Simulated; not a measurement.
# Relaxation around Si on the P site in KPF₆

Si on the P site in KPF₆, a crystal with space group R3̄: neutral, in a supercell of 64 atoms whose total spin moment was set to 1 μB. The atoms were relaxed with PBEsol.

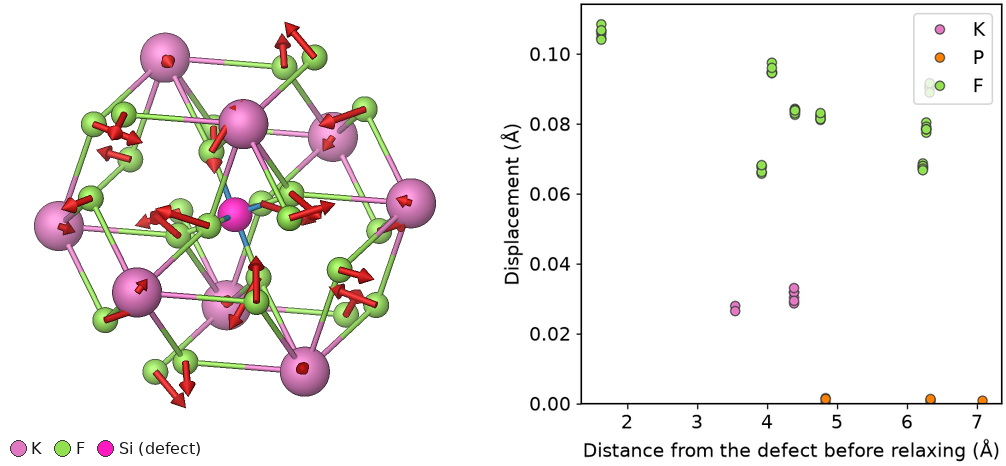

Left: the surroundings of the defect before relaxing, with arrows 14 times as long as the displacements. Right: how far each other atom moves.

The nearest neighbours of the Si atom are six F. Their distance from it grows from 1.63 to 1.69 Å on average. The largest displacement of another atom is 0.11 Å; beyond 4.8 Å, half the shortest distance between a defect and its periodic image, no atom moves by more than 0.10 Å.

The run (relaxation of atoms, PBEsol, spin-polarised, K8SiP7F48, 64 atoms, k-mesh 1×1×1, cutoff 420 eV) took 11 min on 2 threads of Arm Neoverse V2, shared host.
